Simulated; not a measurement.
# Effective band structure of Ba3MgNb2O9

Wanted: the spectral function A(k,E) of Ba3MgNb2O9 along the parent's path. Spin–orbit coupling is left out of the bands unless a step names it.

Calculated with an electronic-structure code; DFT, LDA, plane-wave PAW, default files, scalar-relativistic.

## Step 1: Set-up

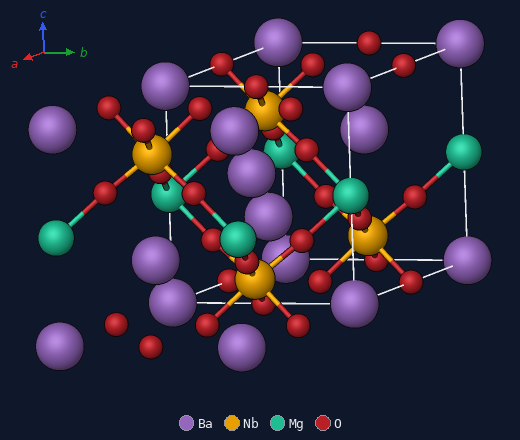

The cell as given, slightly off an axis (barium purple, niobium orange, magnesium teal, oxygen red). 2×1×1 cells are drawn. Some periodic images of atoms are drawn too.

## Step 2: Effective bands

The supercell folds the bands of 3 small cells together. Projecting each state on the small cell's wave vectors undoes that and gives the initial-state part of what angle-resolved photoemission maps, without matrix elements.

Contents of input.yaml:

```yaml
crystal:
  lattice:
    - [5.77544, 0.0, 0.0]
    - [-2.88772, 5.001677758, 0.0]
    - [0.0, 0.0, 7.08762]
  atoms:
    - { symbol: Ba, position: [0.0, 0.0, 0.0] }
    - { symbol: Ba, position: [0.6666666667, 0.3333333333, 0.33186] }
    - { symbol: Ba, position: [0.3333333333, 0.6666666667, 0.66814] }
    - { symbol: Nb, position: [0.6666666667, 0.3333333333, 0.82079], spin: -0.6 }
    - { symbol: Nb, position: [0.3333333333, 0.6666666667, 0.17921], spin: 0.6 }
    - { symbol: Mg, position: [0.0, 0.0, 0.5] }
    - { symbol: O, position: [0.82939, 0.17061, 0.6743] }
    - { symbol: O, position: [0.82939, 0.65878, 0.6743] }
    - { symbol: O, position: [0.34122, 0.17061, 0.6743] }
    - { symbol: O, position: [0.17061, 0.82939, 0.3257] }
    - { symbol: O, position: [0.65878, 0.82939, 0.3257] }
    - { symbol: O, position: [0.17061, 0.34122, 0.3257] }
    - { symbol: O, position: [0.5, 0.5, 0.0] }
    - { symbol: O, position: [0.0, 0.5, 0.0] }
    - { symbol: O, position: [0.5, 0.0, 0.0] }
magnetization:
  spin_polarized: true
kpoints:
  mp_grid: { grid: [6, 6, 4] }
  band_path:
    path:
      - [[0.0, 0.0, 0.0], [0.5, 0.0, 0.0], [0.333333, 0.333333, 0.0], [0.0, 0.0, 0.0], [0.0, 0.0, 0.5], [0.5, 0.0, 0.5], [0.333333, 0.333333, 0.5], [0.0, 0.0, 0.5]]
      - [[0.5, 0.0, 0.5], [0.5, 0.0, 0.0]]
      - [[0.333333, 0.333333, 0.5], [0.333333, 0.333333, 0.0]]
    npoints: 5
scf:
  occupations: { method: fermi_dirac, width: 0.02 }
  n_extra_bands: 13
hamiltonian:
  xc: lda
  pseudopotentials: { kind: paw }
output:
  forces: true
  stress: true
  dos:
    projected: true
    de: 0.05
    e_range: [-30, 12]
    nscf_kmesh: { grid: [6, 6, 6] }
  fatbands: true
  eigenstates:
    kpoints:
      - [0.0, 0.0, 0.0]
      - [8.338e-05, 0.06241662, -0.06258338]
      - [0.00016675, 0.12483325, -0.12516675]
      - [0.00025012, 0.18724988, -0.18775012]
      - [0.0003335, 0.2496665, -0.2503335]
      - [0.00041688, 0.31208312, -0.31291688]
      # [... 46 more points ...]
      - [0.37499925, -0.37566725, 0.12566875]
      - [0.43749913, -0.43816713, 0.06316887]
    e_range: [-7.0, 6.0]
    unfold: { supercell_matrix: [[1, 0, -1], [0, 1, 1], [1, -1, 1]] }
```

Started as:

```sh
> dft run input.yaml --threads 4 --pin off --max-ram 10240MiB --backend cpu --events-out ev --progress --plain --runs-dir out
```

Numbers of over 12 decimals in the logs are rounded to 6 here.

Log:

```text
scf.n_extra_bands = 13 over 60 filled bands (N_el = 120.0): the run solves 73 bands
Engine: dft, x86_64-unknown-linux-gnu
Pseudopotentials: kind: paw
Pseudopotential: Ba, paw, valence charge 10, recommended cutoff 420 eV (normal), Ba.paw
Pseudopotential: Nb, paw, valence charge 13, recommended cutoff 420 eV (normal), Nb.paw
Pseudopotential: Mg, paw, valence charge 10, recommended cutoff 420 eV (normal), Mg.paw
Pseudopotential: O, paw, valence charge 6, recommended cutoff 420 eV (normal), O.paw
Functional definition: SPW92
  exchange = slater_x
  correlation = pw_c
Crystal: 15 atoms, lattice volume = 204.739 Å³
Basis set: ecut = 420 eV, 4031 PW (Γ)
Bands: 73, of which v1, the nominal top of the filled ones, is band 60 counted from 1 (59 counted from 0)
Symmetry: 6 space group operations
Space group: P3m1 (ITA 156), of the structure as read, at distance tolerance 5.9e-5 Å
Magnetic group: BNS 164.87 (UNI 1317), of the structure as read, at distance tolerance 5.9e-5 Å
k-points: 24 of 144 (time reversal used)
Non-local potential: Ba, projectors of the file, l = 0: 3, l = 1: 2, l = 2: 2, l = 3: 2
Non-local potential: Nb, projectors of the file, l = 0: 3, l = 1: 2, l = 2: 2, l = 3: 1
Non-local potential: Mg, projectors of the file, l = 0: 3, l = 1: 2, l = 2: 1
Non-local potential: O, projectors of the file, l = 0: 2, l = 1: 2, l = 2: 1
PAW form: soft (Blöchl's): semilocal exchange-correlation on the pseudo side does not see the compensation charge
PAW frozen core: Ba, regenerated for the run's functional, and the local potential with it (the file was generated under x = pbe(κ = 0.804, μ = 0.219515), c = pbe(β = 0.066725))
PAW frozen core: Nb, regenerated for the run's functional, and the local potential with it (the file was generated under x = pbe(κ = 0.804, μ = 0.219515), c = pbe(β = 0.066725))
PAW frozen core: Mg, regenerated for the run's functional, and the local potential with it (the file was generated under x = pbe(κ = 0.804, μ = 0.219515), c = pbe(β = 0.066725))
PAW frozen core: O, regenerated for the run's functional, and the local potential with it (the file was generated under x = pbe(κ = 0.804, μ = 0.219515), c = pbe(β = 0.066725))
PAW one-centre angular grid: Ba, 194 points (default); XC on 64 Gauss nodes
PAW one-centre angular grid: Nb, 590 points (default); XC on 64 Gauss nodes
PAW one-centre angular grid: Mg, 110 points (default); XC on 64 Gauss nodes
PAW one-centre angular grid: O, 110 points (default); XC on 64 Gauss nodes
Initial density: superposition of atomic densities (chi_scale 0.1, normalization cell, long waves kept (reshape's long-wave potential 0.02 eV rms))
Starting moments: Σ|m| = 1.2 μB on 2 of 15 sites
Starting magnetic order: antiferromagnet; an inversion exchanges its spin sublattices: spin-degenerate at every k-point
Initial wavefunctions: pseudopotential atomic-orbital guess
Functional: x = slater, c = lda
SCF iter   1: F=—  HF=-33147.609682 eV  |F-HF|=—  |Δ(HF+E_count)|=         —  Δρ=3.25e-2 (↑3.25e-2 ↓3.25e-2)  dr2=1.14e1  dr2_m=9.82e-2  M=0.000 μB ∫|m|=0.144 μB  β_m=0.30  ethr=3.10e-3  ⟨swp⟩=9.0  Hψ=16857  notcnv=0  defer=16
Mixer restart at iter 1: flushing history
preconditioner: auto → Resta (q_TF=auto, 2.496 Å⁻¹)  ε∞=5.2  [insulator: Δε(μ)=2.948 eV  Ē_g=11.987 eV  σ=0.020 eV  W_gap=1.00  n_scr=52 (ndim 8)  ℏωp=24.6 eV  f_vac=0.000  D(μ)=0.00/eV (n_scr^D=0)  ε∞_Penn≈5.2]
spin=Collinear: Resta preconditioning applied to the charge; magnetization (m = ρ↑ − ρ↓) channel mixes plain (no charge-response kernel on spin).
SCF iter   2: F=—  HF=-33147.265905 eV  |F-HF|=—  |Δ(HF+E_count)|=   3.44e-1  Δρ=2.22e-2 (↑2.22e-2 ↓2.22e-2)  dr2=5.60e0  dr2_m=5.15e-2  M=0.000 μB ∫|m|=0.098 μB  β_m=0.63  ethr=3.10e-3  ⟨swp⟩=3.0  Hψ=5868  notcnv=0  defer=324
SCF iter   3: F=—  HF=-33146.114574 eV  |F-HF|=—  |Δ(HF+E_count)|=    1.15e0  Δρ=5.78e-3 (↑5.77e-3 ↓5.78e-3)  dr2=2.59e-1  dr2_m=2.56e-4  M=0.000 μB ∫|m|=0.016 μB  β_m=0.64  ethr=3.10e-3  ⟨swp⟩=4.3  Hψ=6619  notcnv=0  defer=324
SCF iter   4: F=—  HF=-33146.149322 eV  |F-HF|=—  |Δ(HF+E_count)|=   3.47e-2  Δρ=2.32e-3 (↑2.32e-3 ↓2.32e-3)  dr2=4.84e-2  dr2_m=3.12e-5  M=0.000 μB ∫|m|=0.006 μB  β_m=0.72  ethr=2.15e-4  ⟨swp⟩=3.3  Hψ=6322  notcnv=0  defer=312
SCF iter   5: F=—  HF=-33146.151233 eV  |F-HF|=—  |Δ(HF+E_count)|=   1.91e-3  Δρ=1.07e-3 (↑1.07e-3 ↓1.07e-3)  dr2=8.47e-3  dr2_m=5.30e-6  M=0.000 μB ∫|m|=0.003 μB  β_m=0.73  ethr=4.03e-5  ⟨swp⟩=2.3  Hψ=6451  notcnv=0  defer=312
SCF iter   6: F=—  HF=-33146.149965 eV  |F-HF|=—  |Δ(HF+E_count)|=   1.27e-3  Δρ=6.10e-4 (↑6.10e-4 ↓6.10e-4)  dr2=3.25e-3  dr2_m=6.93e-7  M=0.000 μB ∫|m|=0.001 μB  β_m=0.65  ethr=7.05e-6  ⟨swp⟩=2.1  Hψ=5899  notcnv=0  defer=312
SCF iter   7: F=—  HF=-33146.149387 eV  |F-HF|=—  |Δ(HF+E_count)|=   5.78e-4  Δρ=1.12e-4 (↑1.12e-4 ↓1.12e-4)  dr2=1.07e-4  dr2_m=1.44e-7  M=0.000 μB ∫|m|=0.000 μB  β_m=0.75  ethr=2.71e-6  ⟨swp⟩=2.0  Hψ=4758  notcnv=0  defer=312
SCF iter   8: F=—  HF=-33146.149366 eV  |F-HF|=—  |Δ(HF+E_count)|=   2.14e-5  Δρ=2.28e-5 (↑2.28e-5 ↓2.27e-5)  dr2=4.21e-6  dr2_m=8.65e-9  M=0.000 μB ∫|m|=0.000 μB  β_m=0.86  ethr=8.89e-8  ⟨swp⟩=2.0  Hψ=6316  notcnv=0  defer=312
SCF iter   9: F=—  HF=-33146.149364 eV  |F-HF|=—  |Δ(HF+E_count)|=   1.14e-6  Δρ=4.10e-6 (↑4.05e-6 ↓4.10e-6)  dr2=1.39e-7  dr2_m=1.23e-10  M=0.000 μB ∫|m|=0.000 μB  β_m=0.87  ethr=3.51e-9  ⟨swp⟩=2.0  Hψ=6284  notcnv=0  defer=312
SCF iter  10: F=-33146.149364 eV  HF=-33146.149364 eV  |F-HF|=9.90e-9  |Δ(HF+E_count)|=   5.05e-8  Δρ=1.28e-6 (↑1.28e-6 ↓1.27e-6)  dr2=1.54e-8  dr2_m=2.86e-12  M=0.000 μB ∫|m|=0.000 μB  ethr=8.33e-11  ⟨swp⟩=16.5  Hψ=22837  notcnv=0
SCF 1 converged in 10 iterations: F = -33146.149364 eV  dr2 = 1.54e-8
  greatest PAW one-centre occupation: 1.000 electrons in one spin orbital (limit 2), on the Mg atom at site 5 (counted from 0), in its partial waves of l = 1
WARN: the starting moments were not kept: the SCF closed with an absolute magnetisation of 1.0e-6 μB, where they sum to 1.2 μB in size (2 sites). That is at most 0.1 of that sum. Measured as dr2_m measures the in/out step, that magnetisation stands 1.0e-13 eV from none, at or under the dr2_threshold of 1.0e-7 eV: it is no larger than a step whose dr2_m would equal this threshold. The system may hold no moment; this S [...]
NSCF: frozen V_eff on 48 k-points
NSCF: frozen V_eff on 34 k-points
[...]
SCF converged after 10 iterations
Magnetization: 0.0000 μB (60.0000 up, 60.0000 down)
Absolute magnetization: 0.0000 μB (∫|ρ↑−ρ↓|, with the PAW one-centre terms)
Spin contamination: 0.0000 ħ² per cell (⟨S²⟩ above its minimum at these occupations)
Per-site moments (μB) at R_I (Å): [(-1.3575120175162609e-9, 1.184214), (-1.4280715055930329e-9, 1.189260), (-4.699811787548732e-10, 1.189260), (-1.024645020508367e-7, 0.796420), (9.478758498488098e-8, 0.796420), (-6.073494907368316e-10, 0.869081), (6.36868209483791e-8, 0.796420), (6.368682094208335e-8, 0.796420), (6.368682096199419e-8, 0.796420), (-5.1863120586928986e-8, 0.796420), (-5.186312061647156e-8, 0.796420), (-5.18631205593443e-8, 0.796420), (1.4239849178924788e-8, 0.864577), (1.423984921981851e-8, 0.864577), (1.4239849070933044e-8, 0.864577)]
Free energy (F): -33146.149364 eV
Harris-Foulkes:  -33146.149364 eV  (|F-HF|=9.90e-9)
Internal energy: -33146.149364 eV  (E = F + TS)
E sigma→0 (E₀):  -33146.149364 eV
Fermi energy:    10.888781 eV
--- Per-component energies (eV) ---
  E_band       = -543.033966
  E_kinetic    = 2946.017606
  E_local      = -7065.060183  (includes V_loc(G=0)·N_el)
  E_nonlocal   = 961.324203
  E_hartree    = 2513.321052
  E_xc         = -1539.789381
  E_vxc        = -1720.881543  (∫ρ·V_xc dr)
  E_paw        = -22693.535683  (= ΣΔE_a)
  E_vpaw       = -691.101847  (= ΣTr[D̂ρ^β])
  E_aug_tail   = 0.022444  (compensation charges beyond the density's cutoff)
  E_ewald      = -8271.171130
  E_core_change = 2.721708  (= ΣΔE_core)
  E_smearing   = -0.000000  (= −TS)
  E_closure    = -0.000000  (closes the sum)
  Σ components = -33146.149364   (vs F -33146.149364, Δ=0.00e0)
--- Forces (eV/Å), atoms counted from 1 ---
  atom   1  Ba     0.00000000     0.00000000     0.00002024
  atom   2  Ba     0.00000000     0.00000000     0.03290383
  atom   3  Ba    -0.00000000    -0.00000000    -0.03291611
  atom   4  Nb    -0.00000000    -0.00000000    -0.13307147
  atom   5  Nb     0.00000000     0.00000000     0.13304846
  atom   6  Mg    -0.00000000    -0.00000000    -0.00002962
  atom   7  O     -0.30436925     0.17572767     0.17726973
  atom   8  O     -0.00000000    -0.35145533     0.17726973
  atom   9  O      0.30436925     0.17572767     0.17726973
  atom  10  O      0.30436433    -0.17572483    -0.17725718
  atom  11  O     -0.30436433    -0.17572483    -0.17725718
  atom  12  O     -0.00000000     0.35144965    -0.17725718
  atom  13  O     -0.00001118     0.00000646     0.00001177
  atom  14  O      0.00001118     0.00000646     0.00001177
  atom  15  O      0.00000000    -0.00001291     0.00001177
  max |Σ_I F_I| component: 2.83e-5 eV/Å
--- Stress (GPa, compression-positive) ---
       -6.686342       0.000000      -0.000000
        0.000000      -6.686342      -0.000000
       -0.000000      -0.000000      -6.458016
  P = ⅓ Tr σ = -6.6102 GPa (-66.102 kbar)
--- Band table (eV; the first three rows and the last of 48) ---
  k-point 0 ↑: bands = [... 56 lower, 9.1498, 9.2580, 9.2580, 9.2708, 12.2604, 12.4136, 12.4136, 14.0115, ... 9 higher]
  k-point 1 ↑: bands = [... 56 lower, 9.1738, 9.3210, 9.3210, 9.4076, 12.4291, 12.5852, 12.5852, 13.9036, ... 9 higher]
  k-point 2 ↑: bands = [... 56 lower, 9.1196, 9.4804, 9.4804, 9.4819, 12.6306, 12.7467, 12.7467, 13.7905, ... 9 higher]
  k-point 23 ↓: bands = [... 56 lower, 8.8064, 8.8461, 8.8684, 8.8685, 13.1165, 13.1165, 13.1541, 13.9295, ... 9 higher]
```

The job ended after 1.8 min (4 threads of Intel Xeon Platinum 8488C (Sapphire Rapids), shared host; peak memory 1.3 GiB; 7 min of CPU time).

This step gave:

```yaml
free_energy: -33146.1494 eV
fermi_energy: 10.89 eV
symmetry_operations: 6
pressure: -6.610 GPa
gap_on_the_k_mesh: 2.778 eV
zero_of_energy: valence-band maximum
share_of_occupied_states_in_no_projected_shell: 0.0127 of the occupied states in the window
gap_on_the_path: 2.779 eV
least_direct_gap_on_the_path: 2.980 eV
valence_top_on_path: 0 eV
```

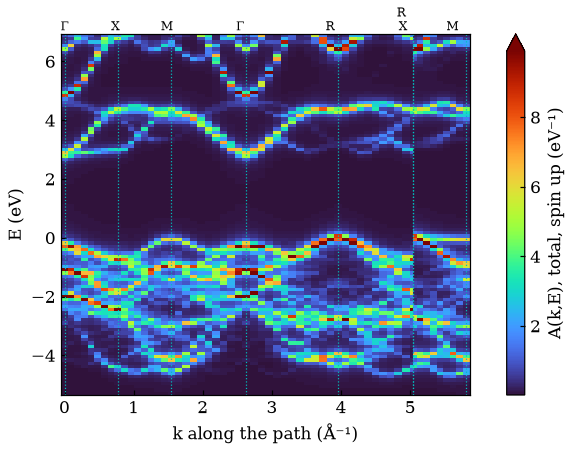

A(k,E), total, spin up over k along the path and E. Zero: valence-band maximum.

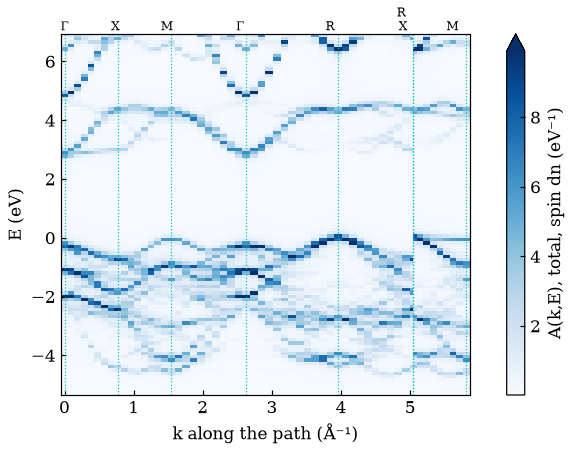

A(k,E), total, spin dn over k along the path and E. Zero: valence-band maximum.

Electronic bands along the path, in eV, zero at the valence-band maximum; # counts the bands kept:

| point | up #32 | up #34 | up #35 | up #36 | down #32 | down #34 | down #35 | down #36 |
| --- | --- | --- | --- | --- | --- | --- | --- | --- |
| Γ | -0.38 | -0.22 | -0.22 | -0.21 | -0.38 | -0.22 | -0.22 | -0.21 |
| M | -0.70 | -0.65 | -0.57 | -0.05 | -0.70 | -0.65 | -0.57 | -0.05 |
| K | -0.96 | -0.31 | -0.31 | -0.28 | -0.96 | -0.31 | -0.31 | -0.28 |
| Γ | -0.38 | -0.22 | -0.22 | -0.21 | -0.38 | -0.22 | -0.22 | -0.21 |
| A | -0.36 | 0.00 | 0.00 | 0.00 | -0.36 | 0.00 | 0.00 | 0.00 |
| L | -0.72 | -0.62 | -0.46 | -0.26 | -0.72 | -0.62 | -0.46 | -0.26 |
| H | -0.68 | -0.64 | -0.61 | -0.61 | -0.68 | -0.64 | -0.61 | -0.61 |
| A | -0.36 | 0.00 | 0.00 | 0.00 | -0.36 | 0.00 | 0.00 | 0.00 |
| jump to L | -0.72 | -0.62 | -0.46 | -0.26 | -0.72 | -0.62 | -0.46 | -0.26 |
| M | -0.70 | -0.65 | -0.57 | -0.05 | -0.70 | -0.65 | -0.57 | -0.05 |
| jump to H | -0.68 | -0.64 | -0.61 | -0.61 | -0.68 | -0.64 | -0.61 | -0.61 |
| K | -0.96 | -0.31 | -0.31 | -0.28 | -0.96 | -0.31 | -0.31 | -0.28 |

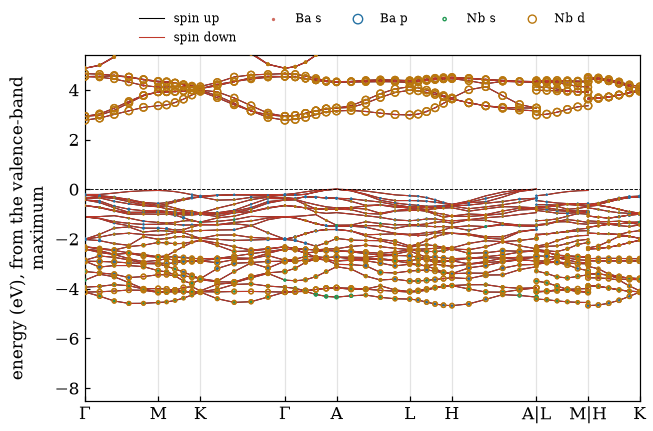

Electronic bands along the path; the two colours are the two spins; dots are coloured as in the legend, and their area grows with the weight.

Peaks of A(k,E) at the labelled points: for each region the eleven nearest the zero at most, each over 6 % of that point's highest, and the highest may be left out; weight and spread sum the levels within three half widths or 0.3 eV, so near peaks share levels. Peaks of the spectral function, the first 40 of 42 rows:

| point | weight on | E (eV) | A (1/eV) | weight near the peak | rms spread of levels (eV) |
| --- | --- | --- | --- | --- | --- |
| Γ | total | -2.41 | 4.065 | 0.868 | 0.048 |
| Γ | total | -2.31 | 4.33 | 2.78 | 0.162 |
| Γ | total | -2.01 | 36.29 | 5.732 | 0.005 |
| Γ | total | -1.11 | 36.62 | 5.8 | 0.005 |
| Γ | total | -0.33 | 16.53 | 5.758 | 0.066 |
| Γ | total | -0.23 | 24.09 | 5.758 | 0.066 |
| Γ | total | 2.79 | 9.806 | 3.882 | 0.072 |
| Γ | total | 2.93 | 17.21 | 3.882 | 0.072 |
| Γ | total | 4.87 | 25.51 | 4.136 | 0.04 |
| Γ | total | 6.45 | 12.41 | 1.955 | 0 |
| X | total | -3.29 | 1.956 | 0.381 | 0.128 |
| X | total | -2.97 | 3.322 | 1.52 | 0.141 |
| X | total | -2.67 | 7.476 | 5.262 | 0.111 |
| X | total | -2.43 | 22.87 | 6.095 | 0.111 |
| X | total | -1.83 | 22.19 | 3.663 | 0.012 |
| X | total | -1.43 | 5.61 | 1.678 | 0.086 |
| X | total | -1.27 | 6.637 | 1.678 | 0.086 |
| X | total | -0.71 | 19.59 | 4.411 | 0.068 |
| X | total | 2.99 | 8.077 | 1.262 | 0 |
| X | total | 4.31 | 10.95 | 2.651 | 0.047 |
| X | total | 4.37 | 11.2 | 2.651 | 0.047 |
| M | total | -3.99 | 11.28 | 3.446 | 0.075 |
| M | total | -3.27 | 6.145 | 2.436 | 0.14 |
| M | total | -2.99 | 10.57 | 3.136 | 0.159 |
| M | total | -2.87 | 4.961 | 2.254 | 0.077 |
| M | total | -2.01 | 3.999 | 0.886 | 0.089 |
| M | total | -1.85 | 2.228 | 1.512 | 0.194 |
| M | total | -1.65 | 3.478 | 2.632 | 0.143 |
| M | total | -1.57 | 3.395 | 2.718 | 0.144 |
| M | total | -1.41 | 12.08 | 2.497 | 0.1 |
| M | total | -0.91 | 22.89 | 4.276 | 0.059 |
| M | total | -0.05 | 12.6 | 1.964 | 0 |
| R | total | -4.33 | 12.36 | 1.901 | 0 |
| R | total | -3.97 | 20.11 | 3.176 | 0 |
| R | total | -3.01 | 5.51 | 4.534 | 0.117 |
| R | total | -2.73 | 22.68 | 4.533 | 0.116 |
| R | total | -2.39 | 8.023 | 1.211 | 0.018 |
| R | total | -1.61 | 2.396 | 0.616 | 0.069 |
| R | total | -1.49 | 2.196 | 0.616 | 0.069 |
| R | total | 0.01 | 36.57 | 5.883 | 0.001 |

Edge weights, by row:

| state (among the solved points) | E (eV) | k1 | k2 | k3 | weight |
| --- | --- | --- | --- | --- | --- |
| valence top | 0 | 0.5 | 0.4993 | 0.5 | 0.986 |
| conduction bottom | 2.778 | 0 | 0 | 0 | 0.647 |
| conduction bottom | 2.778 | 0.6667 | 0.3333 | 0.6667 | 0.177 |
| conduction bottom | 2.778 | 0.3333 | 0.6667 | 0.3333 | 0.177 |

The DOS has structure finer than the step of the table below, so its rows give means over 2.5 eV, whole bins alone (the curve runs from -26.3 to 6.08 eV). Peaks (eV: height): total -24.72: 33.3, -15.32: 33.0, -9.92: 31.1, 4.38: 22.0; O 2p -2.82: 14.5, -1.42: 15.0, -0.72: 19.4, -0.52: 19.1; Ba 5p -9.92: 28.8; Nb 4d -4.12: 3.83, -2.92: 4.41, 3.88: 5.00, 4.38: 13.4; Nb 5p* -15.32: 0.849, -1.62: 0.464, -1.02: 0.412, 4.38: 1.11.

* holds the states left over by the projection beside any projected weight of its own, shared among the starred shells. DOS against E, zero at the valence-band maximum; means over each step; 7 of 12 lines; values in states/eV/cell:

| E (eV) | total | O 2p | Ba 5p | Nb 4d | Nb 5p* | Ba 6p | O 2s |
| --- | --- | --- | --- | --- | --- | --- | --- |
| -25.0 | 2.40 | 0.0229 | 2.2e-4 | 0.0265 | 0.00177 | 0 | 0.00338 |
| -22.5 | 0 | 0 | 0 | 0 | 0 | 0 | 0 |
| -20.0 | 0 | 0 | 0 | 0 | 0 | 0 | 0 |
| -17.5 | 1.23 | 0.00389 | 0.0295 | 0.0664 | 0.00201 | 0 | 0.871 |
| -15.0 | 5.97 | 0.0147 | 0.0885 | 0.386 | 0.0966 | 0 | 5.12 |
| -12.5 | 0 | 0 | 0 | 0 | 0 | 0 | 0 |
| -10.0 | 7.20 | 0.294 | 6.62 | 0.0929 | 0.00569 | 0 | 0.172 |
| -7.5 | 0 | 0 | 0 | 0 | 0 | 0 | 0 |
| -5.0 | 2.68 | 1.85 | 0 | 0.549 | 0.0238 | 0.0144 | 0.0498 |
| -2.5 | 11.4 | 8.97 | 0 | 1.48 | 0.255 | 0.298 | 0.103 |
| 0.0 | 7.50 | 7.09 | 0 | 0.0648 | 0.137 | 0.0902 | 0.0226 |
| 2.5 | 1.65 | 0.390 | 0 | 1.11 | 0.0771 | 0.00151 | 0.00495 |

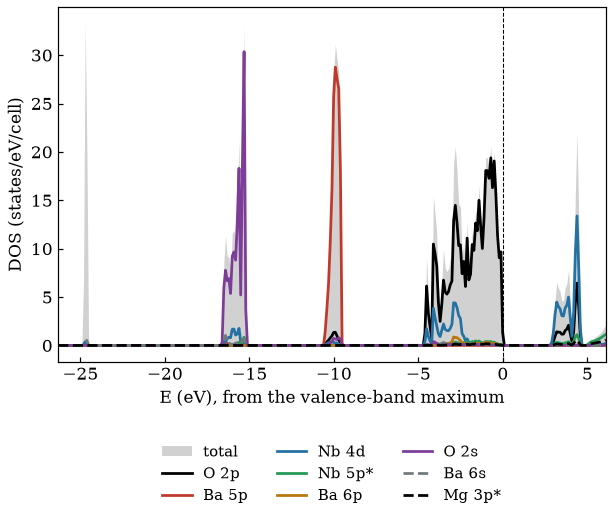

DOS against E.

(Continued in part 2 of 2.)

[Logs are printed without paths, hosts, clocks, repeated set-up lines and the standing remarks that a program may print on its own settings, such as how far it seeks lower states.]

[Hosts, paths, dates, database ids (printed as entryN), source tags and the programs' standing remarks are cut or masked in the printed files.]

[Maps of the electrostatic potential energy from the program leave out the sawtooth potential of an applied field or a dipole correction, so their vacuum need not be flat; work functions include it.]
